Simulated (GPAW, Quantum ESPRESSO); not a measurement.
## Near-edge structure at the Ni L₃ edge of NiO (Fm-3m)

Aim: the near-edge shape at the Ni L₃ edge of NiO (Fm-3m), and what the core hole does to it.

Method: X-ray absorption from dipole matrix elements to empty bands, plane-wave PAW LDA+U, in GPAW 26.7.0.

## Step 1: The structure

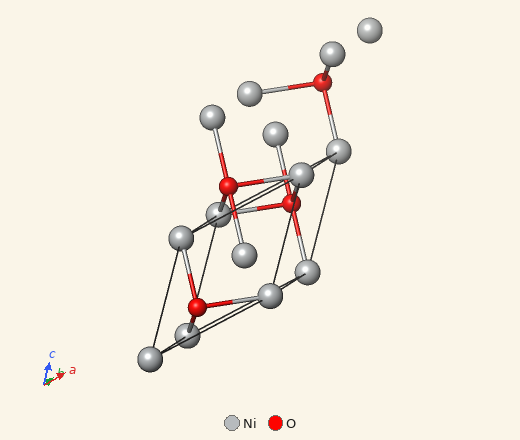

The cell as given, slightly off an axis (nickel light grey, oxygen red). 1×1×2 cells are drawn. Bonds to atoms that aren't drawn are left out. Some periodic images of atoms are drawn too.

## Step 2: Ground state of the crystal

A plain self-consistent run shows whether there is a gap and which moments survive; both decide the set-up of the core-hole run.

Input file scf.py:

```python
import numpy as np
from ase import Atoms
from ase.parallel import parprint, paropen
from gpaw import GPAW, PW, FermiDirac, Mixer, MixerDif, setup_paths
from gpaw.test import gen
setup_paths.insert(0, '.')
gen('Ni', name='nch2p', xcname='LDA', corehole=(2, 1, 0), write_xml=True)
from gpaw.mpi import world
world.barrier()

atoms = Atoms('Ni2O2',
    cell=[[2.08590164, 2.08590164, 4.17180328],
     [4.17180328, 2.08590164, 2.08590164],
     [2.08590164, 4.17180328, 2.08590164]],
    scaled_positions=[[0, 0, 0],
     [0.5, 0.5, 0.5],
     [0.25, 0.25, 0.25],
     [0.75, 0.75, 0.75]],
    magmoms=[2.0, -2.0, 0.0, 0.0],
    pbc=True)
atoms.calc = calc = GPAW(legacy_gpaw=True, mode=PW(500, force_complex_dtype=True), xc='LDA', setups={'Ni': ':d,5', 0: 'nch2p:d,5'},
    kpts={'size': (10, 10, 10), 'gamma': True}, occupations=FermiDirac(0.05),
    charge=0, mixer=MixerDif(0.05, 8, 50), maxiter=150,
    convergence={'density': 0.0001, 'eigenstates': 1e-6}, txt='scf.txt')
energy = atoms.get_potential_energy() + calc.get_reference_energy()
ef = calc.get_fermi_level()
out = dict(energy=energy, fermi=ef, forces=atoms.get_forces().tolist(), magmoms=atoms.get_magnetic_moments().tolist())
parprint(f'all-electron energy {energy:.4f} eV, Fermi level {ef:.4f} eV')
ev = np.array([[calc.get_eigenvalues(k, s) for k in range(len(calc.get_ibz_k_points()))] for s in range(calc.get_number_of_spins())])
out['homo'], out['lumo'], out['counts'] = ev[ev < ef].max(), ev[ev > ef].min(), sorted(set((ev < ef).sum((0, 2)).tolist()))
out['filled'] = (ev[:, 0] < ef).sum(1).tolist()
import json
with paropen('out.json', 'w') as f:
    json.dump(out, f)
```

On the command line:

```sh
$ OMP_NUM_THREADS=1 mpirun -n 4 gpaw python scf.py
```

Numbers of over 12 decimals in the logs are rounded to 6 here.

The program printed:

```text
Input parameters:
  convergence: {density: 0.0001,
                eigenstates: 1e-06}
  kpts: {gamma: True,
         size: (10, 10, 10)}
  maxiter: 150
  mixer: {backend: pulay,
          beta: 0.05,
          method: difference,
          nmaxold: 8,
          weight: 50}
  mode: {ecut: 500.0,
         force_complex_dtype: True,
         name: pw}
  occupations: {fixmagmom: False,
                name: fermi-dirac,
                width: 0.05}
  setups: {0: nch2p:d,5,
           Ni: :d,5}

Initialize ...

[... PAW data sets ...]

Reference energy: -86657.007876  # eV

Spin-polarized calculation.
Initial magnetic moment: 0.000000

[... convergence settings ...]
Symmetries present (total): 12
  [... symmetry matrices ...]

1000 k-points: 10 x 10 x 10 Monkhorst-Pack grid + [1/20,1/20,1/20]
116 k-points in the irreducible part of the Brillouin zone
       k-points in crystal coordinates                weights
   0:     0.00000000    0.00000000    0.00000000          1/1000
   1:     0.10000000    0.00000000   -0.10000000          6/1000
   2:     0.10000000    0.00000000    0.00000000          6/1000
   3:     0.10000000    0.10000000   -0.10000000          6/1000
   4:     0.10000000    0.10000000    0.00000000          6/1000
   5:     0.10000000    0.10000000    0.10000000          2/1000
   6:     0.20000000   -0.10000000   -0.10000000          6/1000
   7:     0.20000000    0.00000000   -0.20000000          6/1000
   8:     0.20000000    0.00000000   -0.10000000         12/1000
   9:     0.20000000    0.00000000    0.00000000          6/1000
          ...
 115:     0.50000000    0.50000000    0.50000000          1/1000

Wave functions: Plane wave expansion
  Cutoff energy: 500.000 eV
  Number of coefficients (min, max): 907, 954
  Pulay-stress correction: 0.000000 eV/Ang^3 (de/decut=0.000000)
  Using FFTW library
  Wavefunction extrapolation:
    Improved wavefunction reuse through dual PAW basis

Occupation numbers: Fermi-Dirac:
  width: 0.0500  # eV

Eigensolver
   Davidson(niter=2)

Densities:
  Coarse grid: 27*27*27 grid
  Fine grid: 54*54*54 grid
  Total Charge: 0.000000

Density mixing:
  Method: difference
  Backend: pulay
  Linear mixing parameter: 0.05
  old densities: 8
  Width of damping distribution: 1.1
  Damping of long wavelength oscillations: 50

[... Hamiltonian set-up ...]
Number of atoms: 4
Number of atomic orbitals: 32
Number of bands in calculation: 31
Number of valence electrons: 44
Bands to converge: occupied

... initialized

Initializing position-dependent things.

Density initialized from atomic densities
Creating initial wave functions:
  31 bands from LCAO basis set

                          O

                    Ni

             O

       Ni

Atomic positions and initial magnetic moments

Positions:
   0 Ni     0.000000    0.000000    0.000000    ( 0.0000,  0.0000,  2.0000)
   1 Ni     4.171803    4.171803    4.171803    ( 0.0000,  0.0000, -2.0000)
   2 O      2.085902    2.085902    2.085902    ( 0.0000,  0.0000,  0.0000)
   3 O      6.257705    6.257705    6.257705    ( 0.0000,  0.0000,  0.0000)

Unit cell:
           periodic     x           y           z      points  spacing
  1. axis:    yes    2.085902    2.085902    4.171803    27     0.0932
  2. axis:    yes    4.171803    2.085902    2.085902    27     0.0932
  3. axis:    yes    2.085902    4.171803    2.085902    27     0.0932

  Lengths:   5.109395   5.109395   5.109395
  Angles:   33.557310  33.557310  33.557310

Effective grid spacing dv^(1/3) = 0.1226

iter:   1   -24.725354                   -0.0000
iter:   2   -26.863321   -0.59  -1.28    -0.0000
iter:   3   -27.192643   -1.32  -1.29    -0.0000
iter:   4   -27.577326   -2.00  -1.54    -0.0000
iter:   5   -27.979389   -1.82  -1.80    -0.0000
iter:   6   -27.975288   -3.20  -1.89    -0.0000
iter:   7   -27.943429   -2.96  -2.34    +0.0000
iter:   8   -27.946238   -4.01  -2.85    +0.0000
iter:   9   -27.946934c  -4.60  -2.92    -0.0000
iter:  10   -27.944868c  -4.16  -3.00    -0.0000
iter:  11   -27.944854c  -5.85  -3.94    -0.0000
iter:  12   -27.944989c  -6.08c -3.83    +0.0000
iter:  13   -27.944986c  -6.41c -4.20c   +0.0000

Converged after 13 iterations.

Dipole moment: (0.000000, 0.000000, 0.000000) |e|*Ang

Total magnetic moment: (0.000000, 0.000000, 0.000000)
Local magnetic moments:
   0 Ni ( 0.000000,  0.000000,  1.655909)
   1 Ni ( 0.000000,  0.000000, -1.655907)
   2 O  ( 0.000000,  0.000000, -0.000001)
   3 O  ( 0.000000,  0.000000, -0.000001)

Energy contributions relative to reference atoms: (reference = -86657.007876)

Kinetic:        +53.283056
Potential:      -42.966677
External:        +0.000000
XC:             -38.238223
Entropy (-ST):   -0.000000
Local:           -0.023143
SIC:             +0.000000
--------------------------
Free energy:    -27.944986
Extrapolated:   -27.944986

Spin contamination: 1.756890 electrons
Showing only first 2 kpts
                      Up                     Down
 Kpt  Band  Eigenvalues  Occupancy  Eigenvalues  Occupancy
  0    20      5.48529    1.00000      5.48531    1.00000
  0    21      5.48529    1.00000      5.48531    1.00000
  0    22      9.32975    0.00000      9.32975    0.00000
  0    23     10.23224    0.00000     10.23231    0.00000

  1    20      5.50198    1.00000      5.50200    1.00000
  1    21      6.01242    1.00000      6.01241    1.00000
  1    22      9.94045    0.00000      9.94053    0.00000
  1    23      9.99099    0.00000      9.99106    0.00000

Fermi level: 7.65142

Gap: 3.032 eV
Transition (v -> c):
  (s=0, k=115, n=21, [0.50, 0.50, 0.50]) -> (s=1, k=0, n=22, [0.00, 0.00, 0.00])
Direct/indirect transitions are different
Direct gap: 3.514 eV
Transition at: (s=0, k=114, n=21, [0.50, 0.50, 0.40])

Forces in eV/Ang:
  0 Ni    0.00000   -0.00000    0.00000
  1 Ni    0.00000    0.00000    0.00000
  2 O    -0.00121   -0.00121   -0.00121
  3 O     0.00121    0.00121    0.00121
Scalar-relativistic atomic LDA calculation for Ni (Nickel, Z=28)
Core hole in 2p state (2p occupation: 6.0)
600 radial gridpoints.
|------------------------------------------------|
|------------------------------------------------|
[... the atom generator's iteration count ...]

Energy contributions:
-------------------------
Kinetic:    +1537.751258
XC:           -60.699976
Potential:  -2994.820198
-------------------------
Total:      -1517.768916

state      eigenvalue         ekin         rmax
-----------------------------------------------
1s^2.0 :  -301.035028   388.934024        0.035
2s^2.0 :   -35.997604    72.392377        0.205
2p^6.0 :   -31.023259    70.728959        0.165
3s^2.0 :    -4.059448    15.962886        0.640
3p^6.0 :    -2.618967    14.035345        0.646
3d^8.0 :    -0.335915     8.991402        0.627
4s^2.0 :    -0.215280     1.327822        2.220
4p^0.0 :    -0.049170     0.563687        3.144
-----------------------------------------------
(units: Bohr and Hartree)

Generating PAW setup
Kinetic energy of the core from tauc = 1391.507298
Cutoffs:
rc(s)=2.200
rc(p)=2.280
rc(d)=2.150
rc(vbar)=2.220
rc(comp)=2.180
rc(nct)=2.280

Kinetic energy of the core states: 1378.952329
Charge: 0.0
Core electrons: 12.0
Valence electrons: 16.0
Pseudo-core charge: 0.043714
Shape function alpha=2.104
Pseudo-electron charge 4.284307
state    eigenvalue         norm
--------------------------------
4s(2) :    -0.215280     1.060160
*s    :     0.784720
3p(6) :    -2.618967     0.052480
4p(0) :    -0.049170     1.003908
3d(8) :    -0.335915     0.225674
*d    :     0.664085
--------------------------------

Diagonalizing with gridspacing h=0.050

state   all-electron     PAW
-------------------------------
4s:      -0.215280    -0.215531
3p:      -2.618967    -2.619713
3d:      -0.335915    -0.336667
*f:                    0.071842
-------------------------------
all-electron energy -86684.9529 eV, Fermi level 7.6514 eV
```

Run time: 79 s. Hardware: 4 MPI ranks of Arm Neoverse V2, shared host; peak memory 0.38 GiB.

The mesh shows a gap of 3.03 eV, so the hole is first treated in a charged cell, without the excited electron.

Site moments (μB): 1.66, -1.66, 0.00, 0.00.

## Step 3: Spectrum without a core hole, Ni atom 1

Without a hole the spectrum is the empty density of states of the right symmetry on the absorber, weighted by matrix elements. It needs only the small cell and serves as the baseline. The data set with a hole of occupation 0 only carries the core orbital.

The absorber has 6 O at 2.09 Å (octahedral, site symmetry m-3m).

Input file xas.py:

```python
import numpy as np
from ase import Atoms
from ase.parallel import parprint, paropen
from gpaw import GPAW, PW, FermiDirac, Mixer, MixerDif, setup_paths
from gpaw.test import gen
setup_paths.insert(0, '.')
gen('Ni', name='nch2p', xcname='LDA', corehole=(2, 1, 0), write_xml=True)
from gpaw.mpi import world
world.barrier()

atoms = Atoms('Ni2O2',
    cell=[[2.08590164, 2.08590164, 4.17180328],
     [4.17180328, 2.08590164, 2.08590164],
     [2.08590164, 4.17180328, 2.08590164]],
    scaled_positions=[[0, 0, 0],
     [0.5, 0.5, 0.5],
     [0.25, 0.25, 0.25],
     [0.75, 0.75, 0.75]],
    magmoms=[2.0, -2.0, 0.0, 0.0],
    pbc=True)
atoms.calc = calc = GPAW(legacy_gpaw=True, mode=PW(500, force_complex_dtype=True), xc='LDA', setups={'Ni': ':d,5', 0: 'nch2p:d,5'},
    kpts={'size': (10, 10, 10), 'gamma': True}, occupations=FermiDirac(0.02),
    charge=0, mixer=MixerDif(0.05, 8, 50), maxiter=150,
    convergence={'density': 0.0001, 'eigenstates': 1e-6}, txt='scf.txt')
energy = atoms.get_potential_energy() + calc.get_reference_energy()
ef = calc.get_fermi_level()
out = dict(energy=energy, fermi=ef, forces=atoms.get_forces().tolist(), magmoms=atoms.get_magnetic_moments().tolist())
parprint(f'all-electron energy {energy:.4f} eV, Fermi level {ef:.4f} eV')
ev = np.array([[calc.get_eigenvalues(k, s) for k in range(len(calc.get_ibz_k_points()))] for s in range(calc.get_number_of_spins())])
out['homo'], out['lumo'], out['counts'] = ev[ev < ef].max(), ev[ev > ef].min(), sorted(set((ev < ef).sum((0, 2)).tolist()))
out['filled'] = (ev[:, 0] < ef).sum(1).tolist()

from ase.units import Ha
from gpaw.xas import dipole_matrix_elements
nb = int(calc.get_number_of_electrons() / 2) + 35
top = nb
nscf = calc.fixed_density(kpts={'size': (6, 6, 6), 'gamma': True},
    convergence={'eigenstates': 1.0}, txt='nscf.txt')
nscf.diagonalize_full_hamiltonian(nbands=nb)
cell = atoms.cell.array
ops = [cell.T @ U.T @ np.linalg.inv(cell.T) for U in nscf.wfs.kd.symmetry.op_scc]
filled = [22, 22]  # bands filled in the ground state, by spin
E = np.arange(-25, 34, 0.1)
fwhm = np.interp(E, [4, 25], [0.9, 3.5])
Y, X, zero, highest = 0, 0, 1e9, 1e9
for spin in range(nscf.get_number_of_spins()):
    wfs = nscf.wfs
    mine = wfs.bd.get_slice()  # this rank's bands
    A = dipole_matrix_elements(wfs.setups[0])
    eps = np.zeros((wfs.kd.nibzkpts, nb))
    d = np.zeros((3, A.shape[1], wfs.kd.nibzkpts, nb), complex)
    for kpt in wfs.kpt_u:
        if kpt.s == spin and 0 in kpt.P_ani:
            eps[kpt.k, mine] = kpt.eps_n * Ha
            d[:, :, kpt.k, mine] = (kpt.weight * wfs.nspins / 2) ** 0.5 * np.inner(A, kpt.P_ani[0])
    world.sum(eps)
    world.sum(d)
    T = np.einsum('amkn,bmkn->abkn', d, d.conj()).real
    T = sum(np.einsum('ai,ijkn,bj->abkn', R, T, R) for R in ops) / len(ops)
    empty = np.ones_like(eps, bool) & (np.arange(nb) >= filled[spin])
    zero, highest = min(zero, eps[empty].min()), min(highest, eps[:, top - 1].min())
    lines = [(eps, T, empty)] if spin == 0 else lines + [(eps, T, empty)]
for eps, T, empty in lines:
    f = np.einsum('aakn->akn', T).reshape(3, -1)
    x = eps.ravel() - zero
    w = np.interp(x, E, fwhm) / 2.35482
    g = np.exp(-0.5 * ((E[:, None] - x) / w) ** 2) / (w * (2 * np.pi) ** 0.5)
    Y = Y + (f * empty.ravel()) @ g.T
    X = X + (f * ~empty.ravel()) @ g.T
out.update(E=E.round(2).tolist(), xas=Y.tolist(), xes=X.tolist(), zero=zero, valid=highest - zero, nk=len(eps), nb=nb)
for i in range(0, len(E), 10):
    parprint(f'{E[i]:7.2f}', *(f'{v:10.3e}' for v in Y[:, i]))
import json
with paropen('out.json', 'w') as f:
    json.dump(out, f)
```

On the command line:

```sh
$ OMP_NUM_THREADS=1 mpirun -n 4 gpaw python xas.py
```

The program printed:

```text
Input parameters:
  convergence: {density: 0.0001,
                eigenstates: 1e-06}
  kpts: {gamma: True,
         size: (10, 10, 10)}
  maxiter: 150
  mixer: {backend: pulay,
          beta: 0.05,
          method: difference,
          nmaxold: 8,
          weight: 50}
  mode: {ecut: 500.0,
         force_complex_dtype: True,
         name: pw}
  occupations: {fixmagmom: False,
                name: fermi-dirac,
[...]
4s:      -0.215280    -0.215531
3p:      -2.618967    -2.619713
3d:      -0.335915    -0.336667
*f:                    0.071842
-------------------------------
all-electron energy -86684.9529 eV, Fermi level 8.0015 eV
 -25.00 1.535e-252 1.535e-252 1.535e-252
 -24.00 9.055e-243 9.055e-243 9.055e-243
 -23.00 3.402e-233 3.402e-233 3.402e-233
 -22.00 8.147e-224 8.147e-224 8.147e-224
[...]
32.00  1.385e-04  1.385e-04  1.385e-04
  33.00  1.105e-04  1.105e-04  1.105e-04
[key lines of the parts left out:]
Converged after 13 iterations.
Dipole moment: (0.000000, 0.000000, 0.000000) |e|*Ang
Free energy:    -27.944983
Fermi level: 8.00147
```

Run time: 2.2 min. Hardware: 4 MPI ranks; peak memory 0.52 GiB.

The Ni L₃ spectrum, Ni atom 1, no core hole (energy from the lowest empty level; intensity scaled to a mean of 1 over the first 20 eV):

```csv
E (eV),intensity
-2.0,0.00
-0.5,0.34
1.0,10.23
2.5,0.06
4.0,0.16
5.5,0.29
7.0,0.21
8.5,0.65
10.0,0.94
11.5,0.34
13.0,0.21
14.5,0.26
16.0,0.41
17.5,0.52
19.0,0.64
20.5,0.74
22.0,0.85
23.5,0.77
25.0,0.63
26.5,0.76
28.0,1.06
29.5,1.08
31.0,0.76
```

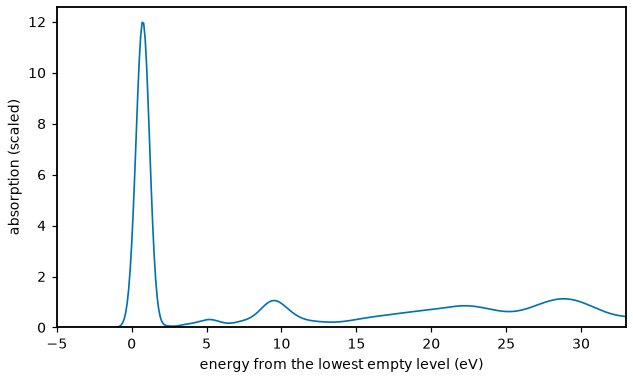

The Ni L₃ edge, Ni atom 1, no core hole: main maxima at 0.7, 9.5 and 28.8 eV.

Main maxima below 30 eV (height): 0.7 eV (11.98), 9.5 eV (1.06) and 28.8 eV (1.12). At an L edge the dipole rule selects empty d (and weakly s) states on the absorber, and the strong line at the onset measures the empty part of its d band. 2p–3d multiplets, which reshape such L edges, aren't in a one-electron spectrum.

The same matrix elements for filled bands give the Ni L₃ emission of Ni atom 1 (ground-state approximation; energy from the lowest empty level, largest value 1):

```csv
E (eV),emission
-24.0,0.00
-22.5,0.00
-21.0,0.00
-19.5,0.00
-18.0,0.00
-16.5,0.00
-15.0,0.00
-13.5,0.00
-12.0,0.00
-10.5,0.00
-9.0,0.30
-7.5,0.37
-6.0,0.75
-4.5,0.99
-3.0,0.12
-1.5,0.00
0.0,0.00
1.5,0.00
3.0,0.00
```

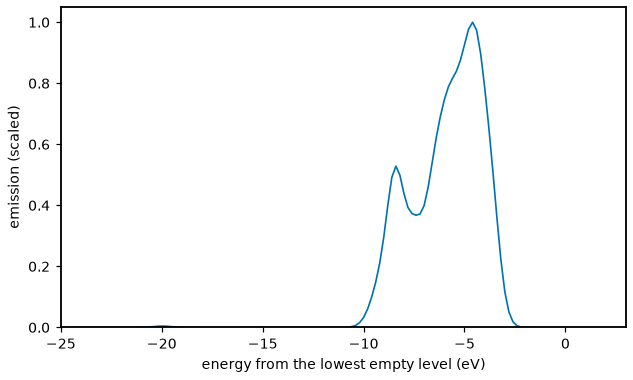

X-ray emission from the filled bands.

Emission maxima: -8.4 eV (0.53) and -4.6 eV (1.00).

## Step 4: Supercell without a hole, the energy reference

The photon energy needs a difference of total energies, so the cell and mesh of the coming hole run are first run without a hole.

scf.py: that of step 2 with these lines changed.

```diff
@@ -10,14 +10,38 @@
 
-atoms = Atoms('Ni2O2',
-    cell=[[2.08590164, 2.08590164, 4.17180328],
-     [4.17180328, 2.08590164, 2.08590164],
-     [2.08590164, 4.17180328, 2.08590164]],
+atoms = Atoms('Ni14O14',
+    cell=[[-2.08590164, 0, -6.25770492],
+     [-6.25770492, -2.08590164, 0],
+     [0, 6.25770492, 2.08590164]],
     scaled_positions=[[0, 0, 0],
+     [0.14285714, 0.28571429, 0.42857143],
+     [0.71428571, 0.42857143, 0.14285714],
+     [0.42857143, 0.85714286, 0.28571429],
+     [0.57142857, 0.14285714, 0.71428571],
+     [0.28571429, 0.57142857, 0.85714286],
+     [0.85714286, 0.71428571, 0.57142857],
      [0.5, 0.5, 0.5],
-     [0.25, 0.25, 0.25],
-     [0.75, 0.75, 0.75]],
-    magmoms=[2.0, -2.0, 0.0, 0.0],
+     [0.64285714, 0.78571429, 0.92857143],
+     [0.21428571, 0.92857143, 0.64285714],
+     [0.92857143, 0.35714286, 0.78571429],
+     [0.07142857, 0.64285714, 0.21428571],
+     [0.78571429, 0.07142857, 0.35714286],
+     [0.35714286, 0.21428571, 0.07142857],
+     [0.75, 0.75, 0.25],
+     [0.89285714, 0.03571429, 0.67857143],
+     [0.46428571, 0.17857143, 0.39285714],
+     [0.17857143, 0.60714286, 0.53571429],
+     [0.32142857, 0.89285714, 0.96428571],
+     [0.03571429, 0.32142857, 0.10714286],
+     [0.60714286, 0.46428571, 0.82142857],
+     [0.25, 0.25, 0.75],
+     [0.39285714, 0.53571429, 0.17857143],
+     [0.96428571, 0.67857143, 0.89285714],
+     [0.67857143, 0.10714286, 0.03571429],
+     [0.82142857, 0.39285714, 0.46428571],
+     [0.53571429, 0.82142857, 0.60714286],
+     [0.10714286, 0.96428571, 0.32142857]],
+    magmoms=[2.0, 2.0, 2.0, 2.0, 2.0, 2.0, 2.0, -2.0, -2.0, -2.0, -2.0, -2.0, -2.0, -2.0, 0.0, 0.0, 0.0, 0.0, 0.0, 0.0, 0.0, 0.0, 0.0, 0.0, 0.0, 0.0, 0.0, 0.0],
     pbc=True)
 atoms.calc = calc = GPAW(legacy_gpaw=True, mode=PW(500, force_complex_dtype=True), xc='LDA', setups={'Ni': ':d,5', 0: 'nch2p:d,5'},
-    kpts={'size': (10, 10, 10), 'gamma': True}, occupations=FermiDirac(0.05),
+    kpts={'size': (2, 2, 2), 'gamma': True}, occupations=FermiDirac(0.02),
     charge=0, mixer=MixerDif(0.05, 8, 50), maxiter=150,
```

On the command line:

```sh
$ OMP_NUM_THREADS=1 mpirun -n 4 gpaw python scf.py
```

The program printed:

```text
Input parameters:
  convergence: {density: 0.0001,
                eigenstates: 1e-06}
  kpts: {gamma: True,
         size: (2, 2, 2)}
  maxiter: 150
  mixer: {backend: pulay,
          beta: 0.05,
          method: difference,
          nmaxold: 8,
          weight: 50}
  mode: {ecut: 500.0,
         force_complex_dtype: True,
         name: pw}
  occupations: {fixmagmom: False,
                name: fermi-dirac,
[...]
*s    :     0.784720
3p(6) :    -2.618967     0.052480
4p(0) :    -0.049170     1.003908
3d(8) :    -0.335915     0.225674
*d    :     0.664085
--------------------------------

Diagonalizing with gridspacing h=0.050

state   all-electron     PAW
-------------------------------
4s:      -0.215280    -0.215531
3p:      -2.618967    -2.619713
3d:      -0.335915    -0.336667
*f:                    0.071842
-------------------------------
all-electron energy -606794.5978 eV, Fermi level 6.9786 eV
[key lines of the parts left out:]
Converged after 15 iterations.
Dipole moment: (0.000000, -0.000000, -0.000000) |e|*Ang
Free energy:   -195.542701
Fermi level: 6.97863
```

Elapsed: 2 min, on 4 MPI ranks; peak memory 0.76 GiB; 8.2 min of CPU time.

Reference energy: -606794.598 eV with the cores included.

(Continued in part 2 of 3.)

[Banner, clock and machine lines of the logs are left out without a mark of their own.]

[Logs are printed without paths, hosts, clocks, repeated set-up lines and the standing remarks that a program may print on its own settings, such as how far it seeks lower states.]

[Hosts, paths, dates, database ids (printed as entryN), source tags and the programs' standing remarks are cut or masked in the printed files.]

[Lists of maxima count a maximum above −3 eV only where it reaches 4 % of the highest in the window and stands out from its surroundings by 2 % of it (1.5 % where it reaches 55 %); shoulders and weaker maxima are passed over, and of the rest the first, up to two pre-edge ones and the few strongest are named.]

[This study's Quantum ESPRESSO runs used version 7.5.]
